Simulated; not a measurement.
# Cost against accuracy in the optics of InP

How far do the settings move the optical read-outs of InP? The cell comes from an older database entry, whose edges can differ from later determinations, mostly by under a per cent.

Method: DFT, PBE, plane-wave PAW, default files, scalar-relativistic, independent-particle optical response without local fields.

The database entry behind the starting cell differs from later determinations by our own check (0.1 to 0.3 % short, probably kX units), so it need not match the best structure at ambient conditions.

In doubt: masses and optical values from hybrid runs of this build are listed as unsure, which bears on optical spectra.

## Step 1: Starting point

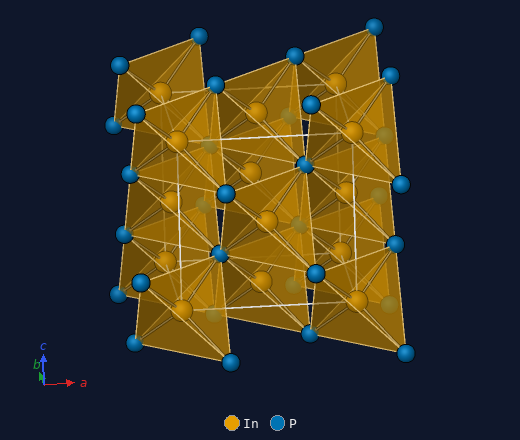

Start, viewed slightly off an axis; indium orange, phosphorus blue. This picture shows the conventional cell, with its axes. Some periodic images of atoms are drawn too.

## Step 2: Spectrum

With the density converged, the vertical transitions are summed over the zone.

input.yaml reads:

```yaml
crystal:
  lattice:
    - [0.0, 2.9305, 2.9305]
    - [2.9305, 0.0, 2.9305]
    - [2.9305, 2.9305, 0.0]
  atoms:
    - { symbol: In, position: [0.0, 0.0, 0.0] }
    - { symbol: P, position: [0.75, 0.75, 0.75] }
kpoints:
  mp_grid: { grid: [7, 7, 7] }
scf:
  occupations: { method: fixed }
hamiltonian:
  xc: pbe
  pseudopotentials: { kind: paw }
output:
  optics:
    e_range: [0, 20]
    de: 0.05
    sigma: 0.1
    nscf_kmesh: { grid: [8, 8, 8] }
    bands: { spectra_wanted_up_to: 20 }
```

Run with:

```sh
dft run input.yaml --threads 4 --pin off --max-ram 8192MiB --backend cpu --events-out ev --progress --plain --runs-dir out
```

Numbers of over 12 decimals in the logs are rounded to 6 here.

The log of the run:

```text
[...]
Crystal: 2 atoms, lattice volume = 50.333 Å³
Basis set: ecut = 420 eV, 941 PW (Γ)
Bands: 13, of which v1, the nominal top of the filled ones, is band 9 counted from 1 (8 counted from 0)
[...]
Space group: F-43m (ITA 216), of the structure as read, at distance tolerance 3.7e-5 Å
k-points: 20 of 343 (time reversal used)
[...]
preconditioner: auto → none  [insulator: Δε(μ)=0.702 eV  Ē_g=14.743 eV  n_scr=14 (ndim 8)  ℏωp=22.2 eV  f_vac=0.021  ε∞_Penn≈3.3]
[...]
SCF 1 converged in 8 iterations: F = -6353.978111 eV  dr2 = 9.78e-12
[...]
SCF converged after 8 iterations
Free energy (F): -6353.978111 eV
[...]
Fermi energy:    6.998129 eV
[...]
(head of the table of spectra)
# eps_inf(xx yy zz) = 11.395125 11.395125 11.395125
# eps_inf_bands = all
# eps_inf_summed_bands(xx yy zz) = 11.325031 11.325031 11.325031
# eps_inf_completed(xx yy zz) = 11.395125 11.395125 11.395125
# k_sum = mesh_cells
# eps2_relative_error = 0.0030
# eps_inf_relative_error = 0.0037
# f_sum_n_eff(xx yy zz) = 12.805332 12.805332 12.805332 of n_electrons = 18.000000
# f_sum_n_eff_momentum_only(xx yy zz) = 9.854239 9.854239 9.854239
# n_bands = 35
# n_bands_set_by = photon_energy
# valid_up_to_ev = 30.595000
# evaluated_top_ev = 47.900000
# all_electron_strengths = true
# band_completion = completed
# lanczos_steps = 7
# wanted_up_to_ev = 20.000000
# change_inside_cells = 0.0014 (estimated)
```

Wall time 6.1 s (4 threads of Arm Neoverse V1, shared host); peak memory 0.55 GiB.

Read-outs, printed or worked out from the files:

* electronic dielectric constant ε∞, mean over x, y and z (by symmetry where fewer were run): 11.40
* absorption onset, first axis (α over 10⁴ cm⁻¹, or the direct gap if that lies higher): 0.8228 eV
* main peak of Im epsilon, first axis: 4.297 eV
* centre of weight of the strongest loss peak in the window: 14.12 eV
* photocurrent from vertical transitions in a film 500 nm thick on a perfect mirror (two passes), AM1.5G, no front reflection, all carriers collected: 54.07 mA/cm²
* least direct gap on the mesh: 0.7148 eV
* bands summed: 35
* spectra valid up to: 30.59 eV
* program's estimate of the k-sum error in Im epsilon: 0.3 %
* electrons in the f-sum: 12.81

The Im ε, any direction has structure finer than the step of the table below, so its rows give means over 1 eV, whole bins alone (the curve runs from 0 to 20 eV). Peaks (eV: height): 2.5: 12.6, 4.3: 32.4, 5.6: 12.7.

Table of Im ε, any direction by photon energy; means over each step:

| photon energy (eV) | Im ε, any direction |
| --- | --- |
| 1 | 1.12 |
| 2 | 4.18 |
| 3 | 10.2 |
| 4 | 17.9 |
| 5 | 11.7 |
| 6 | 8.51 |
| 7 | 3.85 |
| 8 | 2.47 |
| 9 | 1.54 |
| 10 | 1.11 |
| 11 | 0.651 |
| 12 | 0.477 |
| 13 | 0.387 |
| 14 | 0.226 |
| 15 | 0.179 |
| 16 | 0.230 |
| 17 | 0.309 |
| 18 | 0.260 |
| 19 | 0.382 |

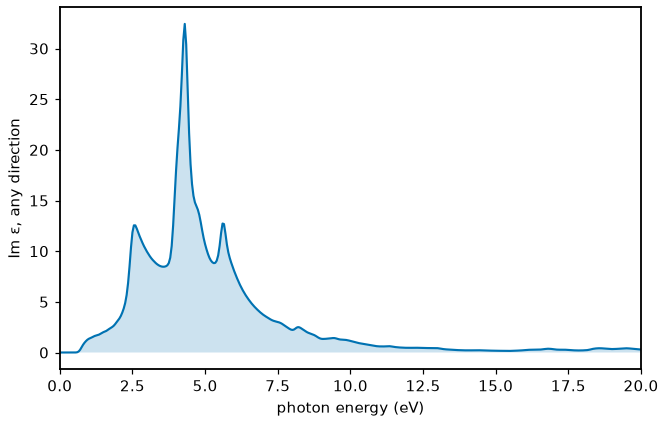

Im ε, any direction against photon energy.

## Step 3: Base functional on a coarse mesh, 7×7×7

A hybrid is affordable only on a coarse mesh and without interpolation, so the base functional is run as a yardstick in that way too.

input.yaml, the sections that differ from step 2:

```yaml
kpoints:
  mp_grid: { grid: [5, 5, 5] }
scf:
  occupations: { method: fixed }
  n_extra_bands: 12
output:
  optics:
    e_range: [0, 12]
    de: 0.05
    sigma: 0.2
    nscf_kmesh: { grid: [7, 7, 7] }
    kdotp_interpolation: "off"
    bands: scf
# crystal, hamiltonian: as in step 2
```

The log of the run:

```text
[...]
Crystal: 2 atoms, lattice volume = 50.333 Å³
Basis set: ecut = 420 eV, 941 PW (Γ)
Bands: 21, of which v1, the nominal top of the filled ones, is band 9 counted from 1 (8 counted from 0)
[...]
k-points: 10 of 125 (time reversal used)
[...]
SCF 1 converged in 8 iterations: F = -6353.947575 eV  dr2 = 9.88e-12
[...]
SCF converged after 8 iterations
Free energy (F): -6353.947575 eV
[...]
Fermi energy:    7.012726 eV
[...]
(head of the table of spectra)
# eps_inf(xx yy zz) = 17.413385 17.413385 17.413385
# eps_inf_bands = summed_by_request
# eps_inf_summed_bands(xx yy zz) = 17.413385 17.413385 17.413385
# k_sum = mesh_points (output.optics.kdotp_interpolation: off)
# eps_inf_relative_error = 0.4958
# f_sum_n_eff(xx yy zz) = 9.560724 9.560724 9.560724 of n_electrons = 18.000000
# f_sum_n_eff_momentum_only(xx yy zz) = 8.644734 8.644734 8.644734
# n_bands = 21
# valid_up_to_ev = 16.444667
# evaluated_top_ev = 36.850000
# all_electron_strengths = true
```

Run time: 1.5 s. Hardware: 4 threads; peak memory 0.29 GiB.

This step gave:

- electronic dielectric constant ε∞, mean over x, y and z (by symmetry where fewer were run): 17.41
- least direct gap on the mesh: 0.7102 eV
- bands summed: 21
- spectra valid up to: 16.44 eV
- electrons in the f-sum: 9.561

The sum runs over mesh points 0.27 Å⁻¹ apart with no interpolation, so peaks are partly noise of the mesh and static values carry its error.

The runs together. The Im ε by photon energy; read off at these points:

| photon energy (eV) | base run | base functional on a coarse mesh, 7×7×7 |
| --- | --- | --- |
| 0.0 | 0 | 0 |
| 2.0 | 3.16 | 11.4 |
| 2.4 | 8.50 | 18.8 |
| 2.6 | 12.5 | 11.4 |
| 4.0 | 17.9 | 18.6 |
| 4.2 | 27.4 | 24.1 |
| 4.3 | 32.4 | 23.7 |
| 5.6 | 12.7 | 14.6 |
| 6.0 | 8.04 | 10.9 |
| 8.0 | 2.23 | 2.36 |
| 10.0 | 1.14 | 0.852 |
| 12.0 | 0.461 | 0.385 |
| 14.0 | 0.212 | - |
| 16.0 | 0.238 | - |
| 18.0 | 0.211 | - |
| 20.0 | 0.294 | - |

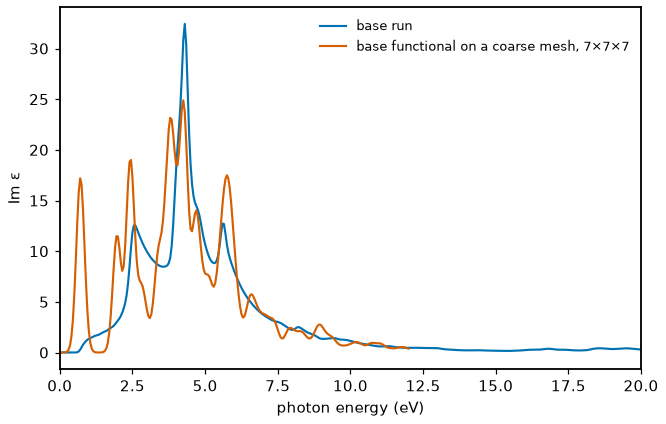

Im ε, plotted against photon energy.

ε∞ goes from 11.4 to 17.4 and the least direct gap goes from 0.715 to 0.710 eV, in 25 % of the base run's time. The lines are 0.2 eV wide here and 0.1 eV there, which moves peaks by itself. This run lacks the estimate for the higher bands; the summed bands alone gave 11.3 in the other.

## Step 4: Hybrid HSE06

With a share of exact exchange the empty bands move up; the electron-hole attraction is still left out at this level.

This step: DFT, HSE06, plane-wave PAW, default files, scalar-relativistic, independent-particle optical response without local fields.

input.yaml: that of step 3 with these lines changed.

```diff
@@ -14,3 +14,3 @@
 hamiltonian:
-  xc: pbe
+  xc: hse06
   pseudopotentials: { kind: paw }
@@ -22,3 +22,2 @@
     nscf_kmesh: { grid: [7, 7, 7] }
-    kdotp_interpolation: "off"
     bands: scf
```

The log of the run:

```text
[...]
Crystal: 2 atoms, lattice volume = 50.333 Å³
Basis set: ecut = 420 eV, 941 PW (Γ)
Bands: 21, of which v1, the nominal top of the filled ones, is band 9 counted from 1 (8 counted from 0)
[...]
k-points: 10 of 125 (time reversal used)
[...]
SCF 3 converged in 7 iterations: F = -6358.482107 eV  dr2 = 7.39e-12
[...]
SCF 4 converged in 2 iterations: F = -6358.482107 eV  dr2 = 3.70e-12
[...]
Free energy (F): -6358.482107 eV
[...]
Fermi energy:    6.583663 eV
[...]
(head of the table of spectra)
# eps_inf(xx yy zz) = 9.128904 9.128904 9.128904
# eps_inf_bands = summed_by_request
# eps_inf_summed_bands(xx yy zz) = 9.128904 9.128904 9.128904
# k_sum = mesh_points (a hybrid's exchange is known at the k-points alone)
# f_sum_n_eff(xx yy zz) = 10.594690 10.594690 10.594690 of n_electrons = 18.000000
# f_sum_n_eff_momentum_only(xx yy zz) = 7.518990 7.518990 7.518990
# n_bands = 21
# valid_up_to_ev = 10.318853
# loss_band_truncation_warned_of = loss_summed_bands_xx loss_summed_bands_yy loss_summed_bands_zz
# evaluated_top_ev = 40.350000
# all_electron_strengths = true
```

The job ended after 4.7 min (4 threads; peak memory 0.97 GiB).

Read-outs, printed or worked out from the files:

```
electronic dielectric constant ε∞, mean over x, y and z (by symmetry where fewer were run) : 9.129
least direct gap on the mesh                                                               : 1.513 eV
spectra valid up to                                                                        : 10.32 eV
electrons in the f-sum                                                                     : 10.59
```

The sum runs over mesh points 0.27 Å⁻¹ apart with no interpolation, so peaks are partly noise of the mesh and static values carry its error.

The runs together. The Im ε by photon energy; read off at these points:

| photon energy (eV) | yardstick | hybrid HSE06 |
| --- | --- | --- |
| 0.0 | 0 | 0 |
| 0.7 | 17.2 | 0 |
| 1.0 | 2.11 | 0.00677 |
| 2.0 | 11.4 | 0.0130 |
| 2.4 | 18.8 | 0.288 |
| 3.0 | 4.19 | 4.22 |
| 3.8 | 23.2 | 4.69 |
| 4.0 | 18.6 | 2.44 |
| 4.2 | 24.1 | 6.45 |
| 4.7 | 14.0 | 22.9 |
| 5.0 | 7.81 | 17.8 |
| 5.2 | 7.07 | 19.5 |
| 5.8 | 17.2 | 8.54 |
| 6.0 | 10.9 | 5.46 |
| 7.0 | 3.84 | 9.84 |
| 8.0 | 2.36 | 3.48 |
| 9.0 | 2.66 | 2.27 |
| 10.0 | 0.852 | 2.61 |
| 11.0 | 0.907 | - |
| 12.0 | 0.385 | - |

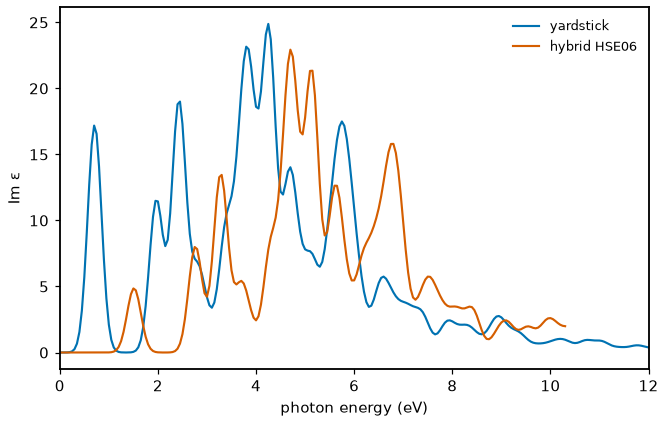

Im ε, plotted against photon energy.

Against “base functional on a coarse mesh, 7×7×7”: ε∞ goes from 17.4 to 9.13 and the least direct gap goes from 0.710 to 1.51 eV, at 185 times that run's time.

## Step 5: Functional LDA

The cell stays as it is, so only the potential changes with the functional.

This step: DFT, LDA, plane-wave PAW, default files, scalar-relativistic, independent-particle optical response without local fields.

input.yaml reads:

```yaml
crystal:
  lattice:
    - [0.0, 2.9305, 2.9305]
    - [2.9305, 0.0, 2.9305]
    - [2.9305, 2.9305, 0.0]
  atoms:
    - { symbol: In, position: [0.0, 0.0, 0.0] }
    - { symbol: P, position: [0.75, 0.75, 0.75] }
kpoints:
  mp_grid: { grid: [7, 7, 7] }
scf:
  occupations: { method: fixed }
hamiltonian:
  xc: lda
  pseudopotentials: { kind: paw }
output:
  optics:
    e_range: [0, 20]
    de: 0.05
    sigma: 0.1
    nscf_kmesh: { grid: [8, 8, 8] }
    bands: { spectra_wanted_up_to: 20 }
```

The log of the run:

```text
[...]
Crystal: 2 atoms, lattice volume = 50.333 Å³
Basis set: ecut = 420 eV, 941 PW (Γ)
Bands: 13, of which v1, the nominal top of the filled ones, is band 9 counted from 1 (8 counted from 0)
[...]
k-points: 20 of 343 (time reversal used)
[...]
SCF 1 converged in 8 iterations: F = -6183.543716 eV  dr2 = 3.84e-12
[...]
SCF converged after 8 iterations
Free energy (F): -6183.543716 eV
[...]
Fermi energy:    6.744873 eV
[...]
(head of the table of spectra)
# eps_inf(xx yy zz) = 12.705746 12.705746 12.705746
# eps_inf_bands = all
# eps_inf_summed_bands(xx yy zz) = 12.635541 12.635541 12.635541
# eps_inf_completed(xx yy zz) = 12.705746 12.705746 12.705746
# k_sum = mesh_cells
# eps2_relative_error = 0.0032
# eps_inf_relative_error = 0.0037
# f_sum_n_eff(xx yy zz) = 12.852266 12.852266 12.852266 of n_electrons = 18.000000
# f_sum_n_eff_momentum_only(xx yy zz) = 9.882108 9.882108 9.882108
# n_bands = 35
# n_bands_set_by = photon_energy
# valid_up_to_ev = 30.410950
# evaluated_top_ev = 47.700000
# all_electron_strengths = true
# band_completion = completed
# lanczos_steps = 7
# wanted_up_to_ev = 20.000000
# change_inside_cells = 0.0014 (estimated)
```

The job ended after 6.1 s (4 threads; peak memory 0.55 GiB; 22 s of CPU time).

Read-outs, printed or worked out from the files:

- electronic dielectric constant ε∞, mean over x, y and z (by symmetry where fewer were run): 12.71
- absorption onset, first axis (α over 10⁴ cm⁻¹, or the direct gap if that lies higher): 0.6232 eV
- main peak of Im epsilon, first axis: 4.172 eV
- centre of weight of the strongest loss peak in the window: 14.04 eV
- photocurrent from vertical transitions in a film 500 nm thick on a perfect mirror (two passes), AM1.5G, no front reflection, all carriers collected: 61.24 mA/cm²
- least direct gap on the mesh: 0.4806 eV
- bands summed: 35
- spectra valid up to: 30.41 eV
- program's estimate of the k-sum error in Im epsilon: 0.32 %
- electrons in the f-sum: 12.85

The Im ε has structure finer than the step of the table below, so its rows give means over 1 eV, whole bins alone (the curve runs from 0 to 20 eV). Peaks (eV: height): base run 2.5: 12.6, 4.3: 32.4, 5.6: 12.7; functional LDA 2.4: 13.6, 4.2: 33.0, 5.5: 12.8.

The runs together. The Im ε by photon energy; means over each step:

| photon energy (eV) | base run | functional LDA |
| --- | --- | --- |
| 1 | 1.12 | 1.79 |
| 2 | 4.18 | 6.54 |
| 3 | 10.2 | 10.0 |
| 4 | 17.9 | 19.5 |
| 5 | 11.7 | 11.2 |
| 6 | 8.51 | 7.82 |
| 7 | 3.85 | 3.61 |
| 8 | 2.47 | 2.35 |
| 9 | 1.54 | 1.45 |
| 10 | 1.11 | 1.06 |
| 11 | 0.651 | 0.620 |
| 12 | 0.477 | 0.469 |
| 13 | 0.387 | 0.374 |
| 14 | 0.226 | 0.227 |
| 15 | 0.179 | 0.177 |
| 16 | 0.230 | 0.261 |
| 17 | 0.309 | 0.303 |
| 18 | 0.260 | 0.288 |
| 19 | 0.382 | 0.386 |

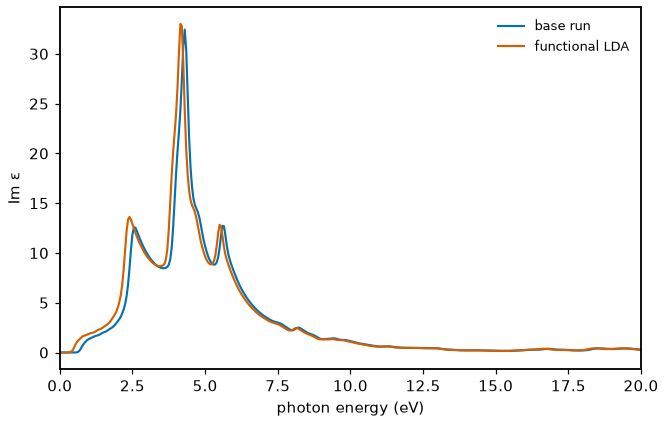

Im ε against photon energy.

ε∞ goes from 11.4 to 12.7, the least direct gap goes from 0.715 to 0.481 eV, the onset goes from 0.823 to 0.623 eV and the main peak goes from 4.30 to 4.17 eV, at about the same cost.

## Step 6: Functional r2SCAN

Against step 2, at the same geometry, the functional and the cutoff change.

One rung up from the GGA: a meta-GGA.

This step: DFT, r2SCAN, plane-wave PAW, default files, scalar-relativistic, independent-particle optical response without local fields.

input.yaml: that of step 5 with these lines changed.

```diff
@@ -13,3 +13,3 @@
 hamiltonian:
-  xc: lda
+  xc: r2scan
   pseudopotentials: { kind: paw }
```

Total energies of two functionals don't compare. The cutoff isn't typed and follows the default for these files.

The log of the run:

```text
[...]
Crystal: 2 atoms, lattice volume = 50.333 Å³
Basis set: ecut = 500 eV, 1243 PW (Γ), exchange–correlation on 128×128×128 points (64 copies of the dense FFT grid, shifted against one another)
Bands: 13, of which v1, the nominal top of the filled ones, is band 9 counted from 1 (8 counted from 0)
[...]
k-points: 20 of 343 (time reversal used)
[...]
SCF 1 converged in 9 iterations: F = -6371.729557 eV  dr2 = 4.79e-13
[...]
SCF converged after 9 iterations
Free energy (F): -6371.729557 eV
[...]
Fermi energy:    6.819520 eV
[...]
(head of the table of spectra)
# eps_inf(xx yy zz) = 9.622792 9.622792 9.622792
# eps_inf_bands = all
# eps_inf_summed_bands(xx yy zz) = 9.556371 9.556371 9.556371
# eps_inf_completed(xx yy zz) = 9.622792 9.622792 9.622792
# k_sum = mesh_cells
# eps2_relative_error = 0.0030
# eps_inf_relative_error = 0.0037
# f_sum_n_eff(xx yy zz) = 13.412847 13.412847 13.412847 of n_electrons = 18.000000
# f_sum_n_eff_momentum_only(xx yy zz) = 9.378296 9.378296 9.378296
# n_bands = 35
# n_bands_set_by = photon_energy
# valid_up_to_ev = 32.134331
# evaluated_top_ev = 49.750000
# all_electron_strengths = true
# band_completion = completed
# lanczos_steps = 8
# wanted_up_to_ev = 20.000000
# change_inside_cells = 0.0014 (estimated)
```

Run time: 10 s. Hardware: 4 threads; peak memory 0.69 GiB.

Read-outs, printed or worked out from the files:

```
electronic dielectric constant ε∞, mean over x, y and z (by symmetry where fewer were run)                                                          : 9.623
absorption onset, first axis (α over 10⁴ cm⁻¹, or the direct gap if that lies higher)                                                               : 1.244 eV
main peak of Im epsilon, first axis                                                                                                                 : 4.651 eV
centre of weight of the strongest loss peak in the window                                                                                           : 14.69 eV
photocurrent from vertical transitions in a film 500 nm thick on a perfect mirror (two passes), AM1.5G, no front reflection, all carriers collected : 37.71 mA/cm²
least direct gap on the mesh                                                                                                                        : 1.164 eV
spectra valid up to                                                                                                                                 : 32.13 eV
program's estimate of the k-sum error in Im epsilon                                                                                                 : 0.3 %
electrons in the f-sum                                                                                                                              : 13.41
```

(Continued in part 2 of 2.)

[Logs are printed without paths, hosts, clocks, repeated set-up lines and the standing remarks that a program may print on its own settings, such as how far it seeks lower states.]

[Hosts, paths, dates, database ids (printed as entryN), source tags and the programs' standing remarks are cut or masked in the printed files.]
